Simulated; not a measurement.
Run report: CaCu₅, single-point calculation

- system: CaCu₅ (P6/mmm, 6 atoms in the cell)
- method: DFT, PBE, plane waves, PAW, no spin polarisation

The structure derives from a Materials Project entry. Figures and captions count atoms from 1; the log counts them from 0 in places.

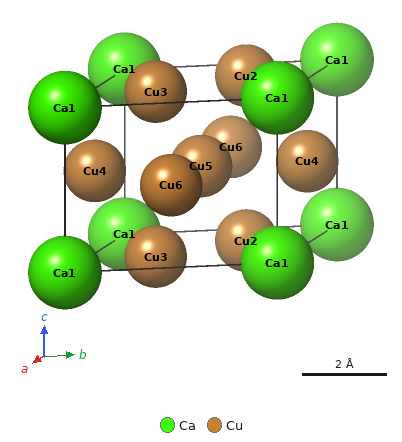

Figure 1. The structure (spheres-only view of the cell of the calculation, seen slightly off an axis; atoms are numbered from 1 in the order of the input).

## Results in brief

| quantity | value |
| --- | --- |
| outcome | converged |
| space group (tolerance 0.01 Å) | P6/mmm (191) |
| electrons treated | 105 |
| free energy | −34943.4889 eV |
| Fermi energy | 12.674 eV |
| gap on the k-point mesh | none (metallic) |
| pressure | −1.87 GPa |
| largest force (length of the vector) | under 0.001 eV/Å |
| hardware | 1 thread of AMD EPYC (Zen 3), 176 GiB of memory available, shared host |
| wall time | 70 s |
| peak memory | 0.95 GiB |

## Remarks

Settings chosen away from the usual ones: kpoints.mp_grid.grid set to [15, 15, 12] (from [12, 12, 10]); accuracy set to low. These settings are looser than, or depart from, a standard set-up, so the numbers are not reference values for this system. The input asks for low accuracy.

## Input
```yaml
crystal:
  lattice:
    - [5.2206621963, 0.0, 0.0]
    - [-2.6103310981, 4.5212260866, 0.0]
    - [0.0, 0.0, 3.9970432637]
  atoms:
    - { symbol: Ca, position: [0.0, 0.0, 0.0] }
    - { symbol: Cu, position: [0.3333333333, 0.6666666667, 0.0] }
    - { symbol: Cu, position: [0.6666666667, 0.3333333333, 0.0] }
    - { symbol: Cu, position: [0.5, 0.0, 0.5] }
    - { symbol: Cu, position: [0.5, 0.5, 0.5] }
    - { symbol: Cu, position: [0.0, 0.5, 0.5] }
basis:
  ecutwfc: 420
kpoints:
  mp_grid: { grid: [15, 15, 12] }
hamiltonian:
  xc: pbe
scf:
  occupations: { method: gaussian, width: 0.1 }
output:
  forces: true
  eigenvalues: true
  stress: true
accuracy: low
```

Run as:
```bash
dft run input.yaml --threads 1 --pin off --max-ram 2560MiB --backend cpu --events-out ev --progress --plain --runs-dir out
```

## Output
```
Engine: dft, x86_64-unknown-linux-gnu
Pseudopotentials: kind: paw
Pseudopotential: Ca, paw, valence charge 10, recommended cutoff 420 eV (normal), Ca.paw
Pseudopotential: Cu, paw, valence charge 19, recommended cutoff 420 eV (normal), Cu.paw
Functional definition: PBE
  parameter kappa = 0.804
  parameter beta = 0.06672455060314922
  exchange = pbe_x(kappa = kappa, mu = beta*pi^2/3)
  correlation = pbe_c(beta = beta)
Crystal: 6 atoms, lattice volume = 94.345 Å³
Basis set: ecut = 420 eV, 1819 PW (Γ), exchange–correlation on 72×72×54 points (8 copies of the dense FFT grid, shifted against one another)
Bands: 63, of which v1, the nominal top of the filled ones, is band 53 counted from 1 (52 counted from 0)
Symmetry: 24 space group operations
Space group: P6/mmm (ITA 191), of the structure as read, at distance tolerance 4.6e-5 Å
k-points: 189 of 2700
Non-local potential: Ca, projectors of the file, l = 0: 3, l = 1: 2, l = 2: 2
Non-local potential: Cu, projectors of the file, l = 0: 3, l = 1: 2, l = 2: 3, l = 3: 1
PAW form: soft (Blöchl's): semilocal exchange-correlation on the pseudo side does not see the compensation charge
PAW one-centre angular grid: Ca, 110 points (default); XC on 64 Gauss nodes
PAW one-centre angular grid: Cu, 590 points (default); XC on 64 Gauss nodes
Initial density: superposition of atomic densities (neutral atoms: chi_scale 0, normalization atom), corrected by the library's trained network
Initial wavefunctions: pseudopotential atomic-orbital guess
Functional: x = pbe(κ = 0.804, μ = 0.2195149727645171), c = pbe(β = 0.06672455060314922)
SCF iter   1: F=—  HF=-34943.489088 eV  |F-HF|=—  |Δ(HF+E_count)|=         —  Δρ=4.39e-3  dr2=2.15e-2  ethr=1.77e-3  ⟨swp⟩=7.1  Hψ=48343  notcnv=0  defer=107
preconditioner: auto → LDOS  [metal: Δε(μ)=0.010 eV  Ē_g=8.764 eV  σ=0.100 eV  W_gap=0.06  n_scr=26 (ndim 8)  ℏωp=30.3 eV  f_vac=0.018  D(μ)=2.19/eV (n_scr^D=8)  β→1.0]
SCF iter   2: F=—  HF=-34943.499838 eV  |F-HF|=—  |Δ(HF+E_count)|=   1.08e-2  Δρ=9.95e-3  dr2=5.96e-2  ethr=2.05e-5  ⟨swp⟩=2.0  Hψ=20920  notcnv=0  defer=500
SCF iter   3: F=—  HF=-34943.491344 eV  |F-HF|=—  |Δ(HF+E_count)|=   8.49e-3  Δρ=4.11e-3  dr2=8.52e-3  ethr=2.05e-5  ⟨swp⟩=2.0  Hψ=21383  notcnv=0  defer=500
SCF iter   4: F=—  HF=-34943.488984 eV  |F-HF|=—  |Δ(HF+E_count)|=   2.36e-3  Δρ=5.44e-4  dr2=2.90e-4  ethr=8.11e-6  ⟨swp⟩=2.0  Hψ=16297  notcnv=0  defer=500
SCF iter   5: F=—  HF=-34943.488939 eV  |F-HF|=—  |Δ(HF+E_count)|=   4.53e-5  Δρ=4.88e-4  dr2=1.83e-4  ethr=2.76e-7  ⟨swp⟩=2.0  Hψ=16672  notcnv=0  defer=500
SCF iter   6: F=—  HF=-34943.488906 eV  |F-HF|=—  |Δ(HF+E_count)|=   3.24e-5  Δρ=1.24e-4  dr2=1.48e-5  ethr=1.74e-7  ⟨swp⟩=2.3  Hψ=15389  notcnv=0  defer=500
SCF iter   7: F=—  HF=-34943.488899 eV  |F-HF|=—  |Δ(HF+E_count)|=   7.35e-6  Δρ=2.71e-5  dr2=7.15e-7  ethr=1.41e-8  ⟨swp⟩=2.1  Hψ=16147  notcnv=0  defer=496
SCF iter   8: F=-34943.488899 eV  HF=-34943.488899 eV  |F-HF|=1.46e-8  |Δ(HF+E_count)|=   1.08e-7  Δρ=4.35e-6  dr2=1.54e-8  ethr=9.52e-11  ⟨swp⟩=7.3  Hψ=52444  notcnv=0
SCF 1 converged in 8 iterations: F = -34943.488899 eV  dr2 = 1.54e-8
  greatest PAW one-centre occupation: 1.000 electrons in one spin orbital (limit 2), on the Cu atom at site 5 (counted from 0), in its partial waves of l = 0
```

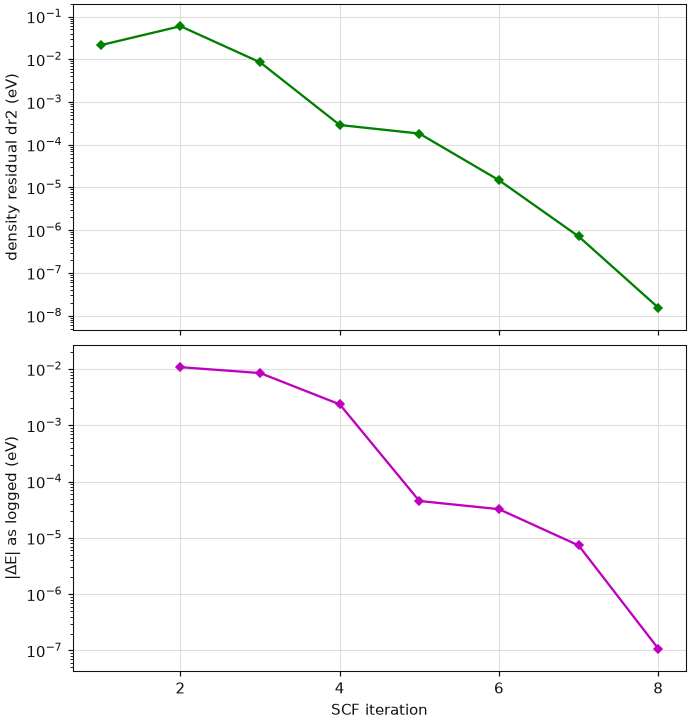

Figure 2. Convergence of the self-consistent field: density residual dr2 and size of the energy change against the SCF iteration. The residual comes down, with one marked jump up, by a factor of about 3, at step 2.

```
SCF converged after 8 iterations
Free energy (F): -34943.488899 eV
Harris-Foulkes:  -34943.488899 eV  (|F-HF|=1.46e-8)
Internal energy: -34943.477822 eV  (E = F + TS)
E sigma→0 (E₀):  -34943.483360 eV
Entropy (-TS):   -0.011077 eV (-1.846 meV/atom)
Fermi energy:    12.674084 eV
--- Per-component energies (eV) ---
  E_band       = -2277.699483
  E_kinetic    = 1776.016999
  E_local      = -25735.639315  (includes V_loc(G=0)·N_el)
  E_nonlocal   = 2009.482628
  E_hartree    = 11370.424637
  E_xc         = -583.354679
  E_vxc        = -746.648077  (∫ρ·V_xc dr)
  E_paw        = -9171.460684  (= ΣΔE_a)
  E_vpaw       = -2321.778210  (= ΣTr[D̂ρ^β])
  E_aug_tail   = 0.001429  (compensation charges beyond the density's cutoff)
  E_ewald      = -14608.948836
  E_smearing   = -0.011077  (= −TS)
  E_closure    = -0.000000  (closes the sum)
  Σ components = -34943.488899   (vs F -34943.488899, Δ=0.00e0)
--- Forces (eV/Å), atoms counted from 1 ---
  atom   1  Ca    -0.00000000     0.00000000     0.00000000
  atom   2  Cu     0.00000000     0.00000000     0.00000000
  atom   3  Cu    -0.00000000    -0.00000000    -0.00000000
  atom   4  Cu     0.00000000     0.00000000     0.00000000
  atom   5  Cu     0.00000000     0.00000000     0.00000000
  atom   6  Cu     0.00000000    -0.00000000     0.00000000
  max |Σ_I F_I| component: 2.31e-18 eV/Å
--- Stress (GPa, compression-positive) ---
       -2.787595       0.000000       0.000000
        0.000000      -2.787595       0.000000
        0.000000       0.000000      -0.032552
  P = ⅓ Tr σ = -1.8692 GPa (-18.692 kbar)
--- Band table (eV; the first three rows and the last of 189) ---
  k-point 0: bands = ["-99.9702", "-99.9686", "-99.9188", "-99.9149", "-99.9149", "-57.3923", "-57.3598", "-57.3335", "-57.3335", "-57.3311", "-57.3311", "-57.3195", "-57.2995", "-57.2995", "-57.2833", "-57.2833", "-57.2733", "-57.2568", "-57.2554", "-57.2554", "-28.3190", "-9.3463", "-9.3388", "-9.3388", "4.6415", "8.0822", "8.7799", "8.7799", "8.8596", "8.8596", "8.9900", "9.0658", "9.0658", "9.0709", "9.0774", "9.6078", "9.6078", "9.7389", "9.7389", "10.1323", "10.1323", "10.3256", "10.3497", "10.4092", "10.4092", "10.5488", "10.5488", "11.0183", "11.1498", "11.1498", "12.1300", "13.0679", "13.0679", "13.6748", "13.8594", "13.8594", "14.5156", "16.8005", "16.8005", "18.5166", "18.6505", "18.6505", "20.3767"]
  k-point 1: bands = ["-99.9702", "-99.9686", "-99.9189", "-99.9149", "-99.9149", "-57.3907", "-57.3630", "-57.3331", "-57.3331", "-57.3330", "-57.3330", "-57.3163", "-57.2975", "-57.2975", "-57.2836", "-57.2836", "-57.2749", "-57.2568", "-57.2556", "-57.2556", "-28.3188", "-9.3508", "-9.3384", "-9.3384", "4.7125", "8.0967", "8.7454", "8.7568", "8.7568", "8.8786", "8.8786", "9.0733", "9.0733", "9.0783", "9.3641", "9.6530", "9.6530", "9.6911", "9.6911", "10.1924", "10.1924", "10.2986", "10.3476", "10.4128", "10.4128", "10.5566", "10.5566", "11.0183", "11.0906", "11.0906", "12.1415", "13.0625", "13.0625", "13.0700", "13.8543", "13.8543", "14.8833", "16.8604", "16.8604", "18.5940", "18.5940", "18.8199", "20.5090"]
  k-point 2: bands = ["-99.9700", "-99.9686", "-99.9191", "-99.9149", "-99.9149", "-57.3862", "-57.3701", "-57.3378", "-57.3378", "-57.3318", "-57.3318", "-57.3092", "-57.2928", "-57.2928", "-57.2844", "-57.2844", "-57.2795", "-57.2568", "-57.2560", "-57.2560", "-28.3181", "-9.3630", "-9.3372", "-9.3372", "4.9235", "8.1303", "8.5105", "8.6943", "8.6943", "8.9319", "8.9319", "9.0959", "9.1142", "9.1142", "9.6047", "9.6047", "9.7177", "9.7459", "9.7459", "10.2211", "10.3162", "10.3162", "10.3418", "10.4211", "10.4211", "10.5939", "10.5939", "10.9300", "10.9300", "11.0184", "12.0755", "12.1777", "13.0456", "13.0456", "13.8308", "13.8308", "15.3678", "17.0432", "17.0432", "18.3938", "18.3938", "19.3032", "19.5997"]
  k-point 188: bands = ["-99.9689", "-99.9689", "-99.9174", "-99.9174", "-99.9149", "-57.3735", "-57.3735", "-57.3513", "-57.3417", "-57.3417", "-57.3258", "-57.2894", "-57.2894", "-57.2838", "-57.2838", "-57.2797", "-57.2771", "-57.2689", "-57.2641", "-57.2641", "-28.3151", "-9.4105", "-9.3365", "-9.3365", "8.0107", "8.0107", "8.2425", "8.2425", "8.6386", "8.8476", "9.1501", "9.3074", "9.3074", "9.3151", "9.3151", "9.6776", "9.6776", "9.6911", "9.6911", "9.8623", "10.0230", "10.0793", "10.3219", "10.3219", "10.3339", "10.4123", "10.4333", "10.4333", "10.5980", "10.8840", "10.8840", "11.5484", "11.5484", "12.6305", "12.7463", "16.0931", "16.0931", "16.2519", "16.2519", "17.7272", "19.7529", "20.0261", "20.0261"]
```
